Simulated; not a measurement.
## From HSE06 to G0W0: Te2Mo (layers cut from the bulk crystal)

How far does one-shot GW move the HSE06 gap of Te2Mo (layers cut from the bulk crystal)?

Calculated with the unnamed code; HSE06, then G0W0 on it, plane waves, PAW.

## (1) Starting point

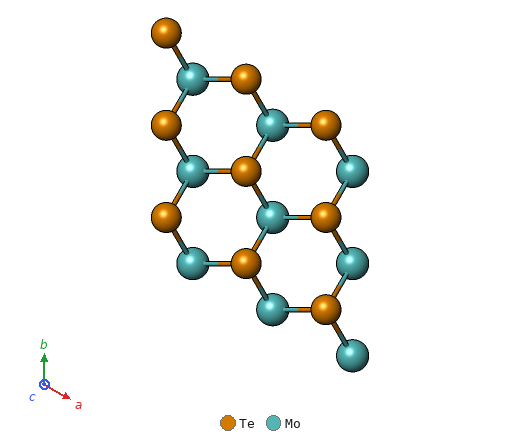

The starting structure, seen from above (tellurium orange, molybdenum teal). 3×3×1 cells are drawn.

The cell holds 3 atoms: 2 Te and 1 Mo. Its edges and angles: a = 3.444 Å, b = 3.444 Å, c = 30.500 Å, α = 90.0°, β = 90.0°, γ = 120.0°. It derives from Te2Mo. Vacuum lies along c.

Coordinates:

```cif
data_structure
_symmetry_space_group_name_H-M 'P 1'
_symmetry_Int_Tables_number 1
_cell_length_a 3.4442
_cell_length_b 3.4442
_cell_length_c 30.5000
_cell_angle_alpha 90.000
_cell_angle_beta 90.000
_cell_angle_gamma 120.000
_cell_volume 313.34
loop_
_atom_site_label
_atom_site_type_symbol
_atom_site_fract_x
_atom_site_fract_y
_atom_site_fract_z
_atom_site_occupancy
Te1 Te 0.33333 0.66667 0.44047 1
Mo2 Mo 0.66667 0.33333 0.50000 1
Te3 Te 0.33333 0.66667 0.55953 1
```

The structure was relaxed with PBEsol-D3(BJ). The runs that relaxed it are not among those shown. Spin-orbit coupling is left out unless a step names it. The default PAW set here is soft_2. Its files were made with PBE. The Coulomb interaction is cut off across the vacuum.

## (2) HSE06 levels on the mesh and at listed points

HSE06 mixes in a quarter of exact exchange at short range.

This step: DFT, HSE06, plane waves, PAW.

Input file input.yaml:

```yaml
crystal:
  lattice:
    - [3.4442427173, 0.0, 0.0]
    - [-1.7221213586, 2.98280169, 0.0]
    - [0.0, 0.0, 30.5]
  atoms:
    - { symbol: Te, position: [0.3333333333, 0.6666666667, 0.4404695171] }
    - { symbol: Mo, position: [0.6666666667, 0.3333333333, 0.5] }
    - { symbol: Te, position: [0.3333333333, 0.6666666667, 0.5595304829] }
  periodic: [true, true, false]
kpoints:
  mp_grid: { grid: [6, 6, 1] }
  band_path:
    path:
      - [0.0, 0.0, 0.0]
      - [0.5, 0.0, 0.0]
      - [0.3333333333, 0.3333333333, 0.0]
      - [0.1666666667, 0.1666666667, 0.0]
    npoints: 1
hamiltonian:
  xc: hse06
scf:
  occupations: { method: fixed }
  n_extra_bands: 5
output:
  eigenvalues: true
```

Started as:

```
$ dft run input.yaml --threads 32 --pin off --max-ram 129024MiB --backend cuda --events-out ev --progress --plain --runs-dir out --devices 1 --max-vram 157GiB  # rebuilt from the run's record
```

Numbers of over 12 decimals in the logs are rounded to 6 here.

The program printed:

```text
scf.n_extra_bands = 5 over 23 filled bands (N_el = 46.0): the run solves 28 bands
GPUs: using 1 of 1 available (devices: 1).
Engine: dft, aarch64-unknown-linux-gnu
Pseudopotentials: kind: paw
Pseudopotential: Te, paw, valence charge 16, recommended cutoff 420 eV (normal), Te.paw
Pseudopotential: Mo, paw, valence charge 14, recommended cutoff 420 eV (normal), Mo.paw
Functional definition: HSE06
  parameter a = 0.25
  parameter omega = 0.11/bohr
  exchange = pbe_x - a*pbe_x_sr(omega) + a*exact_x_sr(omega)
  correlation = pbe_c
davidson cushion auto → on  (no smearing: the cushion is to keep the highest requested band from converging to the state above it; pin scf.eigensolver.cushion to override)
device memory: the entry about to start is reckoned to put 6.2 GiB on a device that reports 182.5 GiB free (of which the cap on the GPU budget leaves the run 157.0 GiB)
GPU FFT provider: cuFFT
GPU libraries: cuBLAS 13.8.1, cuFFT 12.4.0, cuSOLVER 12.3.2
GPU matrix products: emulated (plane waves: as basis.precision tells), large ones in fixed point in workspaces of 1.00 GiB
Crystal: 3 atoms, lattice volume = 313.342 Å³
Basis set: ecut = 420 eV, 6089 PW (Γ)
Bands: 28, of which v1, the nominal top of the filled ones, is band 23 counted from 1 (22 counted from 0)
Symmetry: 12 space group operations
Space group: P-6m2 (ITA 187), of the structure as read, at distance tolerance 6.8e-5 Å
k-points: 7 of 36 (time reversal used)
Non-local potential: Te, projectors of the file, l = 0: 2, l = 1: 2, l = 2: 2, l = 3: 2
Non-local potential: Mo, projectors of the file, l = 0: 3, l = 1: 2, l = 2: 2, l = 3: 1
PAW form: soft (Blöchl's): semilocal exchange-correlation on the pseudo side does not see the compensation charge
PAW frozen core: Te, regenerated for the run's functional, and the local potential with it (the file was generated under x = pbe(κ = 0.804, μ = 0.219515), c = pbe(β = 0.066725))
PAW frozen core: Mo, regenerated for the run's functional, and the local potential with it (the file was generated under x = pbe(κ = 0.804, μ = 0.219515), c = pbe(β = 0.066725))
PAW one-centre angular grid: Te, 590 points (default); XC on 64 Gauss nodes
PAW one-centre angular grid: Mo, 590 points (default); XC on 64 Gauss nodes
Initial density: superposition of atomic densities (neutral atoms: chi_scale 0, normalization atom), corrected by the library's trained network
Initial wavefunctions: pseudopotential atomic-orbital guess
GPU buffer pool allocated for 124416 grid points (all kernels)
GPU transforms: local potential and band sums: pruned to the plane-wave sphere, on 24×24×216
Functional: x = pbe(κ = 0.804, μ = 0.219515), c = pbe(β = 0.066725), warm-up for x = pbe(κ = 0.804, μ = 0.219515) + 0.25 (exact − pbe) at short range (hse, ω = 0.207870 Å⁻¹), c = pbe(β = 0.066725); HSE06 as pw.x's `hse` composes it (authors' and Libxc's form: `xc: wpbeh`)
SCF iter   1: F=—  HF=-18916.632007 eV  |F-HF|=—  |Δ(HF+E_count)|=         —  Δρ=2.57e-3  dr2=9.33e-3  ethr=1.77e-3  ⟨swp⟩=11.7  Hψ=875  notcnv=0
preconditioner: auto → none  [insulator: Δε(μ)=1.291 eV  Ē_g=7.479 eV  n_scr=18 (ndim 8)  ℏωp=8.9 eV  f_vac=0.746]
SCF iter   2: F=—  HF=-18916.639443 eV  |F-HF|=—  |Δ(HF+E_count)|=   7.44e-3  Δρ=1.25e-3  dr2=4.49e-3  ethr=2.03e-5  ⟨swp⟩=6.0  Hψ=673  notcnv=0  defer=5
SCF iter   3: F=—  HF=-18916.646002 eV  |F-HF|=—  |Δ(HF+E_count)|=   6.56e-3  Δρ=1.94e-3  dr2=4.69e-2  ethr=9.77e-6  ⟨swp⟩=4.9  Hψ=579  notcnv=0  defer=1  recentre
iter 4 solved again at ethr=5.17e-7 eV; its pass at ethr=9.77e-6 eV (dr2=2.38e-4 eV) is discarded
SCF iter   4: F=—  HF=-18916.641212 eV  |F-HF|=—  |Δ(HF+E_count)|=   4.79e-3  Δρ=3.73e-4  dr2=2.44e-4  ethr=5.17e-7  ⟨swp⟩=3.6  Hψ=1000  notcnv=0  defer=2
SCF iter   5: F=-18916.641529 eV  HF=-18916.641517 eV  |F-HF|=1.26e-5  |Δ(HF+E_count)|=   3.05e-4  Δρ=7.39e-5  dr2=6.47e-6  ethr=5.17e-7  ⟨swp⟩=5.1  Hψ=520  notcnv=0  defer=4
SCF 1 stopped early in 5 iterations: F = -18916.641529 eV  dr2 = 6.47e-6
  greatest PAW one-centre occupation: 0.998 electrons in one spin orbital (limit 2), on the Mo atom at site 1 (counted from 0), in its partial waves of l = 0
device memory: the entry about to start is reckoned to put 6.7 GiB (of the 6.8 GiB reckoned in all, the device holds 0.1 GiB already) on a device that reports 182.4 GiB free (of which the cap on the GPU budget leaves the run 156.9 GiB)
GPU FFT provider: cuFFT
GPU libraries: cuBLAS 13.8.1, cuFFT 12.4.0, cuSOLVER 12.3.2
GPU matrix products: emulated (plane waves: as basis.precision tells), large ones in fixed point in workspaces of 1.00 GiB
Initial density: handed on by an earlier stage of this run
Initial wavefunctions: those handed on with the density
GPU buffer pool allocated for 124416 grid points (all kernels)
GPU transforms: local potential and band sums: pruned to the plane-wave sphere, on 24×24×216
Functional: x = pbe(κ = 0.804, μ = 0.219515) + 0.25 (exact − pbe) at short range (hse, ω = 0.207870 Å⁻¹), c = pbe(β = 0.066725); HSE06 as pw.x's `hse` composes it (authors' and Libxc's form: `xc: wpbeh`)
Exchange kernel: α = 0.2500, screened, ω = 0.2079 Å⁻¹, Wigner–Seitz truncation, v(0) = 1045.8726 eV·Å³, q-mesh 6×6×1, nearest image of the exchange supercell L = 20.67 Å, pair-density grid 18×18×135, without the augmentation charges, whose exchange is taken in its separable form by FFT convolution over the k-point mesh (sized by the pseudopotential files, 20×20×216 at the most), smooth part of the exact exchange by density-matrix convolution in up to 6.47 GiB of GPU memory as planned if the GPU has room (build and FFT work areas not counted)
Frozen-core exchange: fock
SCF iter   1: F=—  HF=-18927.561206 eV  |F-HF|=—  |Δ(HF+E_count)|=         —  Δρ=4.97e-3  dr2=1.75e-1  ethr=1.41e-7  ⟨swp⟩=12.6  Hψ=1192  notcnv=0
preconditioner: auto → none  [insulator: Δε(μ)=1.668 eV  Ē_g=8.626 eV  n_scr=18 (ndim 8)  ℏωp=8.9 eV  f_vac=0.744]
SCF iter   2: F=—  HF=-18927.659722 eV  |F-HF|=—  |Δ(HF+E_count)|=   9.85e-2  Δρ=8.84e-3  dr2=9.96e-1  ethr=1.41e-7  ⟨swp⟩=8.3  Hψ=1153  notcnv=0  recentre
SCF iter   3: F=—  HF=-18927.536441 eV  |F-HF|=—  |Δ(HF+E_count)|=   1.23e-1  Δρ=1.81e-3  dr2=1.68e-2  ethr=1.41e-7  ⟨swp⟩=8.0  Hψ=1124  notcnv=0  defer=1
SCF iter   4: F=—  HF=-18927.540367 eV  |F-HF|=—  |Δ(HF+E_count)|=   3.93e-3  Δρ=8.50e-4  dr2=3.09e-3  ethr=1.41e-7  ⟨swp⟩=5.6  Hψ=866  notcnv=0  defer=1
SCF iter   5: F=—  HF=-18927.539793 eV  |F-HF|=—  |Δ(HF+E_count)|=   5.73e-4  Δρ=2.75e-4  dr2=2.62e-4  ethr=1.41e-7  ⟨swp⟩=4.7  Hψ=644  notcnv=0
SCF iter   6: F=—  HF=-18927.540362 eV  |F-HF|=—  |Δ(HF+E_count)|=   5.68e-4  Δρ=2.83e-4  dr2=7.93e-4  ethr=1.41e-7  ⟨swp⟩=4.1  Hψ=617  notcnv=0
SCF iter   7: F=-18927.540256 eV  HF=-18927.540256 eV  |F-HF|=2.73e-7  |Δ(HF+E_count)|=   1.05e-4  Δρ=1.61e-5  dr2=1.05e-6  ethr=1.41e-7  ⟨swp⟩=4.0  Hψ=583  notcnv=0
SCF 2 stopped early in 7 iterations: F = -18927.540256 eV  dr2 = 1.05e-6
hybrid outer 1: dexx = +8.275e-3 eV, tail = 1.09e-4 eV
GPU FFT provider: cuFFT
GPU libraries: cuBLAS 13.8.1, cuFFT 12.4.0, cuSOLVER 12.3.2
GPU matrix products: emulated (plane waves: as basis.precision tells), large ones in fixed point in workspaces of 1.00 GiB
GPU buffer pool allocated for 124416 grid points (all kernels)
GPU transforms: local potential and band sums: pruned to the plane-wave sphere, on 24×24×216
Exchange kernel: α = 0.2500, screened, ω = 0.2079 Å⁻¹, Wigner–Seitz truncation, v(0) = 1045.8726 eV·Å³, q-mesh 6×6×1, nearest image of the exchange supercell L = 20.67 Å, pair-density grid 18×18×135, without the augmentation charges, whose exchange is taken in its separable form by FFT convolution over the k-point mesh (sized by the pseudopotential files, 20×20×216 at the most), smooth part of the exact exchange by density-matrix convolution in up to 6.47 GiB of GPU memory as planned if the GPU has room (build and FFT work areas not counted)
Frozen-core exchange: fock
SCF iter   1: F=—  HF=-18927.540370 eV  |F-HF|=—  |Δ(HF+E_count)|=         —  Δρ=2.14e-5  dr2=1.94e-6  ethr=1.18e-6  ⟨swp⟩=2.3  Hψ=436  notcnv=0
preconditioner: auto → none  [insulator: Δε(μ)=1.729 eV  Ē_g=8.578 eV  n_scr=18 (ndim 8)  ℏωp=8.9 eV  f_vac=0.745]
SCF iter   2: F=—  HF=-18927.540370 eV  |F-HF|=—  |Δ(HF+E_count)|=   2.55e-7  Δρ=1.07e-5  dr2=3.33e-7  ethr=3.98e-9  ⟨swp⟩=4.4  Hψ=692  notcnv=0  defer=1
iter 3 solved again at ethr=1.30e-11 eV; its pass at ethr=4.90e-10 eV (dr2=5.98e-9 eV) is discarded
SCF iter   3: F=-18927.540370 eV  HF=-18927.540370 eV  |F-HF|=3.61e-9  |Δ(HF+E_count)|=   6.01e-8  Δρ=1.72e-6  dr2=9.53e-8  ethr=1.30e-11  ⟨swp⟩=3.9  Hψ=1032  notcnv=0  defer=1
SCF 3 converged in 3 iterations: F = -18927.540370 eV  dr2 = 9.53e-8
hybrid outer 2: dexx = +5.624e-7 eV, tail = 2.05e-7 eV, Δε = 1.17e-3 eV (about 1.19e-4 eV left of the loop's levels)
device memory: the entry about to start is reckoned to put 1.1 GiB on a device that reports 182.4 GiB free (of which the cap on the GPU budget leaves the run 157.0 GiB)
NSCF: frozen V_eff on 4 k-points
hybrid SCF converged: 2 outer / 10 inner (+5 warm-up), last move |dexx| = 5.62e-7 eV, tail = 2.05e-7 eV
Stability not checked: this state was not tested for a lower state beside it, because the functional holds exact exchange (a hybrid, or Hartree-Fock), whose exchange loop this test does not read (fock_operator; see scf.lower_state_search)
Free energy (F): -18927.540371 eV
Frozen-core exchange: fock
Harris-Foulkes:  -18927.540371 eV  (|F-HF|=3.61e-9)
Internal energy: -18927.540371 eV  (E = F + TS)
E sigma→0 (E₀):  -18927.540371 eV
Fermi energy:    -5.139193 eV
--- Per-component energies (eV) ---
  E_band       = -1458.883905
  E_kinetic    = 804.685297
  E_local      = -110909.283752  (includes V_loc(G=0)·N_el)
  E_nonlocal   = -480.803463
  E_hartree    = 55282.706606
  E_xc         = -348.622786
  E_vxc        = -351.196885  (∫ρ·V_xc dr)
  E_exx        = -132.588757  (= α·E_x^exact, valence–valence)
  E_paw        = -12489.899160  (= ΣΔE_a)
  E_vpaw       = -822.530221  (= ΣTr[D̂ρ^β])
  E_aug_tail   = -0.000318  (compensation charges beyond the density's cutoff)
  E_ewald      = 49347.066624
  E_core_change = -0.800663  (= ΣΔE_core)
  E_smearing   = -0.000000  (= −TS)
  E_closure    = -0.000000  (closes the sum)
  Σ components = -18927.540371   (vs F -18927.540371, Δ=7.28e-12)
--- Band table (eV; the first three rows and the last of 7) ---
[... rows of the band table ...]
  the weakly bound empty levels are not read free of the cell's end (exact_exchange)
```

The job ended after 4.5 s (1 × NVIDIA GB200 with 32 threads of Arm Neoverse V2, shared host; peak memory 1.8 GiB; 21 s of CPU time).

The column dr2 measures how far the density is from self-consistency, as an energy; F and HF (Harris–Foulkes) agree once it is small.

This step gave:

| Property | Result |
| --- | --- |
| gap | 1.729 eV |
| valence top at | K |
| conduction bottom at | k = (0.167, 0.167, 0.000) |
| least direct gap | 1.800 eV |
| cell height | 30.50 Å |
| thickness between outer atoms | 3.631 Å |
| ionisation potential (top face) | 5.139 eV |
| electron affinity (top face) | 3.410 eV |
| exact-exchange fraction | 0.25 |

Over mesh and listed points the gap is 1.729 eV, from k = (0.333, 0.333, 0.000) to k = (0.167, 0.167, 0.000). The least direct gap found is 1.800 eV, at k = (0.333, 0.333, 0.000).

(Continued in part 2 of 2.)

[Paths, hosts, dates, memory and timing lines, banners, echoed tables and standing remarks are left out of the program output.]

[Logs are printed without paths, hosts, clocks, repeated set-up lines and the standing remarks that a program may print on its own settings, such as how far it seeks lower states.]

[Runs of the session that timed out or met a known fault of the program may be left out.]

[Cells called generated may have been cut or substituted from an entry of the Crystallography Open Database or the Materials Project.]

[Hosts, paths, dates, database ids (printed as entryN), source tags and the programs' standing remarks are cut or masked in the printed files.]
